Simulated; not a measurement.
**C6H9ClHfO2: a spread of methods and bases**

Aim: run C6H9ClHfO2 under a spread of inputs, and see what each costs and gives.

Method: the settings change from run to run; program: unnamed code, Gaussian basis.

1 further run of the same task is left out (it didn't finish).

### Step 1. The relaxed structure

An earlier PBE0-D4 in a triple-zeta def2 set relaxation fixed the geometry. Hf takes a core potential in def2 sets; no spin-orbit term is included.

19 atoms, charge 0, spin multiplicity 1.

Atoms are counted from 1 here; the program's logs count them from 0.

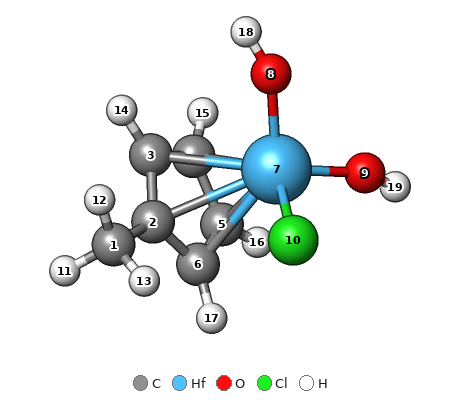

The geometry (carbon grey, hafnium blue, oxygen red, chlorine green, hydrogen white); atoms are numbered from 1 in the order of the file.

Geometry (Å):

```xyz
19

C     2.0144   -0.9687   -1.1112
C     0.6946   -0.2930   -0.9528
C    -0.5697   -0.9147   -0.8964
C    -1.5661    0.0864   -0.8030
C    -0.9169    1.3398   -0.8160
C     0.4708    1.1067   -0.8884
Hf   -0.3158    0.2167    1.3428
O    -0.9861   -1.4093    2.1337
O    -1.2849    1.6186    2.2400
Cl    1.9365    0.4153    2.1370
H     2.3063   -0.9856   -2.1655
H     1.9779   -2.0014   -0.7607
H     2.7940   -0.4505   -0.5517
H    -0.7439   -1.9812   -0.9091
H    -2.6316   -0.0798   -0.7336
H    -1.3970    2.3043   -0.7442
H     1.2448    1.8611   -0.8845
H    -1.2790   -2.3130    2.0790
H    -1.7484    2.4483    2.2847
```

### Step 2. BHLYP/ANO-RCC-VTZP

The input, in.yaml:

```yaml
crystal:
  periodic: [false, false, false]
  atoms:
    - {symbol: C, position_ang: [2.014442, -0.968687, -1.111232]}
    - {symbol: C, position_ang: [0.694574, -0.293042, -0.952825]}
    - {symbol: C, position_ang: [-0.569704, -0.914736, -0.896396]}
    - {symbol: C, position_ang: [-1.566118, 0.086417, -0.803043]}
    - {symbol: C, position_ang: [-0.916866, 1.339814, -0.815999]}
    - {symbol: C, position_ang: [0.470840, 1.106698, -0.888390]}
    - {symbol: Hf, position_ang: [-0.315820, 0.216694, 1.342828]}
    - {symbol: O, position_ang: [-0.986056, -1.409260, 2.133652]}
    - {symbol: O, position_ang: [-1.284880, 1.618619, 2.239955]}
    - {symbol: Cl, position_ang: [1.936517, 0.415252, 2.137041]}
    - {symbol: H, position_ang: [2.306296, -0.985562, -2.165481]}
    - {symbol: H, position_ang: [1.977878, -2.001397, -0.760725]}
    - {symbol: H, position_ang: [2.793994, -0.450469, -0.551737]}
    - {symbol: H, position_ang: [-0.743874, -1.981218, -0.909061]}
    - {symbol: H, position_ang: [-2.631599, -0.079796, -0.733623]}
    - {symbol: H, position_ang: [-1.396973, 2.304275, -0.744201]}
    - {symbol: H, position_ang: [1.244837, 1.861129, -0.884515]}
    - {symbol: H, position_ang: [-1.279047, -2.313038, 2.079018]}
    - {symbol: H, position_ang: [-1.748431, 2.448315, 2.284705]}
basis:
  gaussian: {orbitals: ANO-RCC-VTZP}
hamiltonian: {xc: {name: BHLYP}}
output: {forces: true}
```

Started as:

```console
$ dft run in.yaml --threads 4 --pin off --events-out ev --progress --plain --max-ram 46080MiB --backend cuda --devices 0, --max-vram 37GiB
```

The log of the run (excerpt; [...] marks lines left out):

```text
Functional definition: BHLYP
  name "BHLYP"
  cite "Becke, J. Chem. Phys. 98, 1372 (1993) doi:10.1063/1.464304"
  cite "Becke, Phys. Rev. A 38, 3098 (1988) doi:10.1103/PhysRevA.38.3098"
  cite "Lee, Yang & Parr, Phys. Rev. B 37, 785 (1988) doi:10.1103/PhysRevB.37.785"
[...]
4291 factors; their error is unknown
[...]
mean field -433381.49466580 eV, -15926.4761724406 hartree, gradient 5.9e-5 eV, S^2 0.000000; 0 other end points of the search recorded, 0 dependent functions left out
[...]
reference -433381.49494766 eV, -15926.4761827986 hartree; 75, 75 occupied and 429, 429 virtual orbitals, 4291 factors
Total energy: -433381.49494766 eV, -15926.4761827986 hartree
Relativity: scalar
Atom 0 at     2.014442    -0.968687    -1.111232 Å, force     0.283341    -0.126162    -0.059745 eV/Å
Atom 1 at     0.694574    -0.293042    -0.952825 Å, force    -0.358358     0.128436     0.015170 eV/Å
Atom 2 at    -0.569704    -0.914736    -0.896396 Å, force     0.072691     0.026345    -0.013151 eV/Å
Atom 3 at    -1.566118     0.086417    -0.803043 Å, force     0.003841     0.033808     0.032441 eV/Å
Atom 4 at    -0.916866     1.339814    -0.815999 Å, force     0.013659    -0.031969    -0.009701 eV/Å
Atom 5 at     0.470840     1.106698    -0.888390 Å, force    -0.027789    -0.004083     0.013677 eV/Å
Atom 6 at    -0.315820     0.216694     1.342828 Å, force    -0.231283    -0.030933     0.262942 eV/Å
Atom 7 at    -0.986056    -1.409260     2.133652 Å, force    -0.049674    -0.207595    -0.135641 eV/Å
Atom 8 at    -1.284880     1.618619     2.239955 Å, force    -0.085576     0.203019    -0.103587 eV/Å
Atom 9 at     1.936517     0.415252     2.137041 Å, force    -0.067995    -0.002349     0.048101 eV/Å
Atom 10 at     2.306296    -0.985562    -2.165481 Å, force    -0.081806     0.000759     0.309867 eV/Å
Atom 11 at     1.977878    -2.001397    -0.760725 Å, force     0.010818     0.301212    -0.103005 eV/Å
Atom 12 at     2.793994    -0.450469    -0.551737 Å, force    -0.237347    -0.166609    -0.182670 eV/Å
Atom 13 at    -0.743874    -1.981218    -0.909061 Å, force     0.057995     0.379087    -0.001215 eV/Å
Atom 14 at    -2.631599    -0.079796    -0.733623 Å, force     0.375330     0.059985    -0.039989 eV/Å
Atom 15 at    -1.396973     2.304275    -0.744201 Å, force     0.171464    -0.344477    -0.033124 eV/Å
Atom 16 at     1.244837     1.861129    -0.884515 Å, force    -0.281388    -0.261222    -0.015392 eV/Å
Atom 17 at    -1.279047    -2.313038     2.079018 Å, force     0.167260     0.515498     0.037319 eV/Å
Atom 18 at    -1.748431     2.448315     2.284705 Å, force     0.264818    -0.472750    -0.022297 eV/Å
Dipole moment:    -0.506406    -0.066091    -0.696256 e Å
```

Wall time 38 s (1 × H100 (card shared with other runs) with 4 threads of AMD EPYC 7R13, shared host); peak host memory 2.6 GiB.

Largest force 0.543 eV/Å, dipole 4.15 D.

### Step 3. BLYP/def2-mTZVP

This run has unrestricted orbitals, finite nuclei, D4 dispersion.

Changes to in.yaml since step 2:

```diff
@@ -23,4 +23,5 @@
 basis:
-  gaussian: {orbitals: ANO-RCC-VTZP}
-hamiltonian: {xc: {name: BHLYP}}
+  gaussian: {orbitals: def2-mTZVP, nuclear_model: gaussian}
+magnetization: {spin_polarized: true, initial_magnetization: 0}
+hamiltonian: {xc: {name: BLYP}, dispersion: d4}
 output: {forces: true}
```

Started as:

```console
$ dft run in.yaml --threads 4 --pin off --events-out ev --progress --plain --max-ram 46080MiB --backend cpu
```

The log of the run (excerpt; [...] marks lines left out):

```text
Functional definition: BLYP
  name "BLYP"
  cite "Becke, Phys. Rev. A 38, 3098 (1988) doi:10.1103/PhysRevA.38.3098"
  cite "Lee, Yang & Parr, Phys. Rev. B 37, 785 (1988) doi:10.1103/PhysRevB.37.785"
[...]
2361 factors; their error is unknown
[...]
mean field -24297.43252592 eV, -892.9141759363 hartree, gradient 1.8e-5 eV, S^2 0.000000; 0 other end points of the search recorded, 0 dependent functions left out
[...]
reference -24297.43302516 eV, -892.9141942830 hartree; 45, 45 occupied and 202, 202 virtual orbitals, 2361 factors
Total energy: -24298.61271915 eV, -892.9575472375 hartree
Atom 0 at     2.014442    -0.968687    -1.111232 Å, force     0.136443    -0.052995    -0.013617 eV/Å
Atom 1 at     0.694574    -0.293042    -0.952825 Å, force     0.318619    -0.173844    -0.151818 eV/Å
Atom 2 at    -0.569704    -0.914736    -0.896396 Å, force    -0.127397    -0.535354    -0.186333 eV/Å
[...]
Atom 9 at     1.936517     0.415252     2.137041 Å, force     0.488436     0.043755     0.221165 eV/Å
Atom 10 at     2.306296    -0.985562    -2.165481 Å, force     0.086249    -0.018459    -0.191512 eV/Å
Atom 11 at     1.977878    -2.001397    -0.760725 Å, force     0.025174    -0.194614     0.053336 eV/Å
Atom 12 at     2.793994    -0.450469    -0.551737 Å, force     0.156593     0.059880     0.067365 eV/Å
Atom 13 at    -0.743874    -1.981218    -0.909061 Å, force    -0.029745    -0.176285    -0.006458 eV/Å
Atom 14 at    -2.631599    -0.079796    -0.733623 Å, force    -0.179552    -0.027636    -0.004274 eV/Å
Atom 15 at    -1.396973     2.304275    -0.744201 Å, force    -0.082561     0.163776     0.005240 eV/Å
Atom 16 at     1.244837     1.861129    -0.884515 Å, force     0.122308     0.119362    -0.006563 eV/Å
Atom 17 at    -1.279047    -2.313038     2.079018 Å, force    -0.263577    -0.846549    -0.124827 eV/Å
Atom 18 at    -1.748431     2.448315     2.284705 Å, force    -0.427077     0.790378    -0.032528 eV/Å
Dipole moment:    -0.525595    -0.068194    -0.551950 e Å
```

It took 21 s on 4 threads of AMD EPYC 7R13, shared host; peak memory 1.3 GiB.

Largest force 0.899 eV/Å, dipole 3.68 D, ⟨S²⟩ 0.000.

### Step 4. B97/x2c-TZVPPall

Set apart from the defaults: atoms shaken by 0.03 Å.

The input, in.yaml:

```yaml
crystal:
  periodic: [false, false, false]
  atoms:
    - {symbol: C, position_ang: [2.039952, -0.960075, -1.128518]}
    - {symbol: C, position_ang: [0.736104, -0.301058, -0.889320]}
    - {symbol: C, position_ang: [-0.544009, -0.931174, -0.924534]}
    - {symbol: C, position_ang: [-1.587218, 0.019013, -0.817896]}
    - {symbol: C, position_ang: [-0.950908, 1.347168, -0.799658]}
    - {symbol: C, position_ang: [0.455813, 1.096788, -0.892342]}
    - {symbol: Hf, position_ang: [-0.352880, 0.193784, 1.312418]}
    - {symbol: O, position_ang: [-0.976378, -1.377283, 2.159143]}
    - {symbol: O, position_ang: [-1.291730, 1.618290, 2.255251]}
    - {symbol: Cl, position_ang: [1.962943, 0.440462, 2.160174]}
    - {symbol: H, position_ang: [2.307622, -1.006624, -2.142177]}
    - {symbol: H, position_ang: [2.030247, -1.980552, -0.776307]}
    - {symbol: H, position_ang: [2.787627, -0.455320, -0.584925]}
    - {symbol: H, position_ang: [-0.688367, -1.918346, -0.887227]}
    - {symbol: H, position_ang: [-2.621575, -0.114293, -0.720756]}
    - {symbol: H, position_ang: [-1.416375, 2.284846, -0.801242]}
    - {symbol: H, position_ang: [1.168372, 1.817705, -0.870304]}
    - {symbol: H, position_ang: [-1.282247, -2.354625, 2.103049]}
    - {symbol: H, position_ang: [-1.756170, 2.419594, 2.292863]}
basis:
  gaussian: {orbitals: x2c-TZVPPall}
hamiltonian: {xc: {name: B97}}
output: {forces: true}
```

Started as:

```console
$ dft run in.yaml --threads 4 --pin off --events-out ev --progress --plain --max-ram 46080MiB --backend cuda --devices 0, --max-vram 37GiB
```

The log of the run (excerpt; [...] marks lines left out):

```text
Functional definition: B97
  name "B97"
  cite "Becke, J. Chem. Phys. 107, 8554 (1997) doi:10.1063/1.475007"
[...]
      + integral(e_c_pw_opposite_spin*poly(b97_u_opposite, cos0, cos1, cos2))
3146 factors; their error is unknown
[...]
mean field -433395.58089672 eV, -15926.9938318788 hartree, gradient 8.6e-5 eV, S^2 0.000000; 0 other end points of the search recorded, 0 dependent functions left out
[...]
reference -433395.58094786 eV, -15926.9938337579 hartree; 75, 75 occupied and 438, 438 virtual orbitals, 3146 factors
Total energy: -433395.58094786 eV, -15926.9938337579 hartree
Relativity: scalar
Atom 0 at     2.039952    -0.960075    -1.128518 Å, force    -0.651375    -0.540867     1.154454 eV/Å
Atom 1 at     0.736104    -0.301058    -0.889320 Å, force    -1.645765     0.442413    -1.174332 eV/Å
[...]
Atom 9 at     1.962943     0.440462     2.160174 Å, force    -0.696039    -0.098721    -0.257795 eV/Å
Atom 10 at     2.307622    -1.006624    -2.142177 Å, force     0.259152     0.184892    -1.623881 eV/Å
Atom 11 at     2.030247    -1.980552    -0.776307 Å, force    -0.054766    -0.449302     0.231096 eV/Å
Atom 12 at     2.787627    -0.455320    -0.584925 Å, force     1.163978     0.626904     0.595175 eV/Å
Atom 13 at    -0.688367    -1.918346    -0.887227 Å, force    -0.504139    -3.751582    -0.026852 eV/Å
Atom 14 at    -2.621575    -0.114293    -0.720756 Å, force    -1.243305    -0.497887    -0.015692 eV/Å
Atom 15 at    -1.416375     2.284846    -0.801242 Å, force    -0.602386     1.073845     0.158183 eV/Å
Atom 16 at     1.168372     1.817705    -0.870304 Å, force     2.056143     2.100689     0.019796 eV/Å
Atom 17 at    -1.282247    -2.354625     2.103049 Å, force     0.944187     2.991957     0.190275 eV/Å
Atom 18 at    -1.756170     2.419594     2.292863 Å, force    -0.734053     1.331155     0.004573 eV/Å
Dipole moment:    -0.603031    -0.191852    -0.723720 e Å
```

It took 18 s on 1 × H100 (card shared with other runs) with 4 threads of AMD EPYC 7R13, shared host; peak host memory 1.6 GiB.

Largest force 4.014 eV/Å, dipole 4.62 D.

### Step 5. BHLYP/def2-TZVPD

Options: atoms shaken by 0.03 Å, D4 dispersion, the search for lower states set to off.

The input, in.yaml:

```yaml
crystal:
  periodic: [false, false, false]
  atoms:
    - {symbol: C, position_ang: [1.965572, -0.932390, -1.116478]}
    - {symbol: C, position_ang: [0.735388, -0.301518, -0.973102]}
    - {symbol: C, position_ang: [-0.587110, -0.905811, -0.883910]}
    - {symbol: C, position_ang: [-1.552313, 0.185719, -0.783051]}
    - {symbol: C, position_ang: [-0.909083, 1.387600, -0.821058]}
    - {symbol: C, position_ang: [0.512478, 1.084000, -0.909612]}
    - {symbol: Hf, position_ang: [-0.318640, 0.173917, 1.394530]}
    - {symbol: O, position_ang: [-1.033702, -1.427734, 2.122870]}
    - {symbol: O, position_ang: [-1.241312, 1.630147, 2.217469]}
    - {symbol: Cl, position_ang: [1.960883, 0.435590, 2.160279]}
    - {symbol: H, position_ang: [2.305909, -0.957587, -2.125115]}
    - {symbol: H, position_ang: [1.981161, -1.993609, -0.747301]}
    - {symbol: H, position_ang: [2.809040, -0.420480, -0.538140]}
    - {symbol: H, position_ang: [-0.715428, -1.962798, -0.896944]}
    - {symbol: H, position_ang: [-2.621384, -0.069992, -0.670355]}
    - {symbol: H, position_ang: [-1.430548, 2.269673, -0.750526]}
    - {symbol: H, position_ang: [1.252620, 1.909455, -0.863577]}
    - {symbol: H, position_ang: [-1.258368, -2.301878, 2.059709]}
    - {symbol: H, position_ang: [-1.762028, 2.458799, 2.278378]}
basis:
  gaussian: {orbitals: def2-TZVPD}
hamiltonian: {xc: {name: BHLYP}, dispersion: d4}
scf: {lower_state_search: off}
output: {forces: true}
```

The command is unchanged.

The log of the run (excerpt; [...] marks lines left out):

```text
Functional definition: BHLYP
  name "BHLYP"
  cite "Becke, J. Chem. Phys. 98, 1372 (1993) doi:10.1063/1.464304"
  cite "Becke, Phys. Rev. A 38, 3098 (1988) doi:10.1103/PhysRevA.38.3098"
  cite "Lee, Yang & Parr, Phys. Rev. B 37, 785 (1988) doi:10.1103/PhysRevB.37.785"
[...]
3057 factors; their error is unknown
[...]
mean field -24294.00217739 eV, -892.7881129529 hartree, gradient 3.9e-6 eV, S^2 0.000000; 0 other end points of the search recorded, 0 dependent functions left out
[...]
reference -24294.00244841 eV, -892.7881229129 hartree; 45, 45 occupied and 427, 427 virtual orbitals, 3057 factors
Total energy: -24294.72206197 eV, -892.8145682233 hartree
Atom 0 at     1.965572    -0.932390    -1.116478 Å, force     4.670192    -2.214036     1.567880 eV/Å
Atom 1 at     0.735388    -0.301518    -0.973102 Å, force    -5.211151     1.625898     0.663295 eV/Å
[...]
Atom 11 at     1.981161    -1.993609    -0.747301 Å, force    -0.177719     1.089169    -0.436829 eV/Å
Atom 12 at     2.809040    -0.420480    -0.538140 Å, force    -1.366780    -0.621420    -0.786797 eV/Å
Atom 13 at    -0.715428    -1.962798    -0.896944 Å, force    -0.493789    -0.172045    -0.007938 eV/Å
Atom 14 at    -2.621384    -0.069992    -0.670355 Å, force     0.902128     0.753594    -0.202324 eV/Å
Atom 15 at    -1.430548     2.269673    -0.750526 Å, force    -0.335650     1.935962     0.131557 eV/Å
Atom 16 at     1.252620     1.909455    -0.863577 Å, force    -0.491919    -1.210127    -0.197488 eV/Å
Atom 17 at    -1.258368    -2.301878     2.059709 Å, force    -0.704523    -2.553951    -0.095727 eV/Å
Atom 18 at    -1.762028     2.458799     2.278378 Å, force     1.028561    -1.637806    -0.106726 eV/Å
Dipole moment:    -0.549844    -0.100837    -0.526003 e Å
Checks for a lower state left out: stability, starts, cluster_reference, orbital_swaps, neighbouring_geometries, increment
```

Run time: 9 s. Hardware: 1 × H100 (card shared with other runs) with 4 threads of AMD EPYC 7R13, shared host; peak host memory 1.3 GiB.

Largest force 5.499 eV/Å, dipole 3.69 D.

### Step 6. B2GP-PLYP/def2-SVP

This run has the search for lower states set to full.

The input, in.yaml:

```yaml
crystal:
  periodic: [false, false, false]
  atoms:
    - {symbol: C, position_ang: [2.014442, -0.968687, -1.111232]}
    - {symbol: C, position_ang: [0.694574, -0.293042, -0.952825]}
    - {symbol: C, position_ang: [-0.569704, -0.914736, -0.896396]}
    - {symbol: C, position_ang: [-1.566118, 0.086417, -0.803043]}
    - {symbol: C, position_ang: [-0.916866, 1.339814, -0.815999]}
    - {symbol: C, position_ang: [0.470840, 1.106698, -0.888390]}
    - {symbol: Hf, position_ang: [-0.315820, 0.216694, 1.342828]}
    - {symbol: O, position_ang: [-0.986056, -1.409260, 2.133652]}
    - {symbol: O, position_ang: [-1.284880, 1.618619, 2.239955]}
    - {symbol: Cl, position_ang: [1.936517, 0.415252, 2.137041]}
    - {symbol: H, position_ang: [2.306296, -0.985562, -2.165481]}
    - {symbol: H, position_ang: [1.977878, -2.001397, -0.760725]}
    - {symbol: H, position_ang: [2.793994, -0.450469, -0.551737]}
    - {symbol: H, position_ang: [-0.743874, -1.981218, -0.909061]}
    - {symbol: H, position_ang: [-2.631599, -0.079796, -0.733623]}
    - {symbol: H, position_ang: [-1.396973, 2.304275, -0.744201]}
    - {symbol: H, position_ang: [1.244837, 1.861129, -0.884515]}
    - {symbol: H, position_ang: [-1.279047, -2.313038, 2.079018]}
    - {symbol: H, position_ang: [-1.748431, 2.448315, 2.284705]}
basis:
  gaussian: {orbitals: def2-SVP}
hamiltonian: {xc: {name: B2GP-PLYP}}
scf: {lower_state_search: full}
output: {forces: true}
```

Started as:

```console
$ dft run in.yaml --threads 4 --pin off --events-out ev --progress --plain --max-ram 46080MiB --backend cpu
```

The log of the run (excerpt; [...] marks lines left out):

```text
Functional definition: B2GP-PLYP
  name "B2GP-PLYP"
  cite "Karton, Tarnopolsky, Lamère, Schatz & Martin, J. Phys. Chem. A 112, 12868 (2008) doi:10.1021/jp801805p"
  cite "Becke, Phys. Rev. A 38, 3098 (1988) doi:10.1103/PhysRevA.38.3098"
  cite "Lee, Yang & Parr, Phys. Rev. B 37, 785 (1988) doi:10.1103/PhysRevB.37.785"
[...]
2080 factors; integrals over basis functions are off by at most 1.5e-3 eV
[...]
mean field -24246.47508870 eV, -891.0415246587 hartree, gradient 3.2e-6 eV, S^2 0.000000; 3 other end points of the search recorded, 0 dependent functions left out
13 core orbitals not correlated: weight in the atoms' cores, before any rotation towards them, 1.000 or more for the frozen orbitals, at most 0.000 for the correlated occupied ones
reference -24246.47526873 eV, -891.0415312745 hartree; 32, 32 occupied and 162, 162 virtual orbitals, 2080 factors
[...]
Atom 9 at     1.936517     0.415252     2.137041 Å, force     0.117533     0.012852     0.034681 eV/Å
Atom 10 at     2.306296    -0.985562    -2.165481 Å, force     0.055168    -0.013370    -0.176327 eV/Å
Atom 11 at     1.977878    -2.001397    -0.760725 Å, force    -0.008998    -0.190940     0.072446 eV/Å
Atom 12 at     2.793994    -0.450469    -0.551737 Å, force     0.131683     0.081465     0.106913 eV/Å
Atom 13 at    -0.743874    -1.981218    -0.909061 Å, force    -0.042878    -0.261739    -0.036199 eV/Å
Atom 14 at    -2.631599    -0.079796    -0.733623 Å, force    -0.272316    -0.039317    -0.006532 eV/Å
Atom 15 at    -1.396973     2.304275    -0.744201 Å, force    -0.120243     0.243355    -0.017593 eV/Å
Atom 16 at     1.244837     1.861129    -0.884515 Å, force     0.185742     0.190822    -0.025594 eV/Å
Atom 17 at    -1.279047    -2.313038     2.079018 Å, force    -0.076744    -0.255576     0.065826 eV/Å
Atom 18 at    -1.748431     2.448315     2.284705 Å, force    -0.127607     0.225348     0.087811 eV/Å
Dipole moment:    -0.532366    -0.069393    -0.575892 e Å
```

It took 65 s on 4 threads of AMD EPYC 7R13, shared host; peak memory 1.3 GiB.

Largest force 0.275 eV/Å, dipole 3.78 D.

### Step 7. wB97M-V/def2-mTZVPP

Options: a grid of angular degree 11.

Changes to in.yaml since step 6:

```diff
@@ -23,5 +23,3 @@
 basis:
-  gaussian: {orbitals: def2-SVP}
-hamiltonian: {xc: {name: B2GP-PLYP}}
-scf: {lower_state_search: full}
-output: {forces: true}
+  gaussian: {orbitals: def2-mTZVPP, final_grid: {core_spheres: 5, valence_spheres: 4, degree: 11}}
+hamiltonian: {xc: {name: wB97M-V}}
```

The command is unchanged.

The log of the run (excerpt; [...] marks lines left out):

```text
Functional definition: wB97M-V
  name "wB97M-V"
  cite "Mardirossian & Head-Gordon, J. Chem. Phys. 144, 214110 (2016) doi:10.1063/1.4952647"
  cite "Becke, J. Chem. Phys. 107, 8554 (1997) doi:10.1063/1.475007"
  cite "Vydrov & Van Voorhis, J. Chem. Phys. 133, 244103 (2010) doi:10.1063/1.3521275"
  # Of w^i u^j: cxij and so on, Table III.
[...]
  gx(w, u) = 1 - cx + cx01*u + cx10*w
  gss(w, u) = css00 + css04*u^4 + css10*w + css20*w^2 + css43*w^4*u^3
  gos(w, u) = cos00 + cos10*w + (cos20 + cos21*u)*w^2 + (cos60 + cos61*u)*w^6
[...]
      + integral(e_c_pw_mod_opposite_spin*gos(b97_w_opposite, b97_u_opposite)) + vv10(b, c)
2531 factors; their error is unknown
613 factors; integrals over basis functions are off by at most 6.1e-6 eV
[...]
mean field -24296.06768851 eV, -892.8640190864 hartree, gradient 3.0e-5 eV, S^2 0.000000; 0 other end points of the search recorded, 0 dependent functions left out
reference -24296.06773583 eV, -892.8640208256 hartree; 45, 45 occupied and 225, 225 virtual orbitals, 2531 factors
Total energy: -24296.06773583 eV, -892.8640208256 hartree
```

Run time: 45 s. Hardware: 4 threads of AMD EPYC 7R13, shared host; peak memory 1.3 GiB.

(Continued in part 2 of 2.)
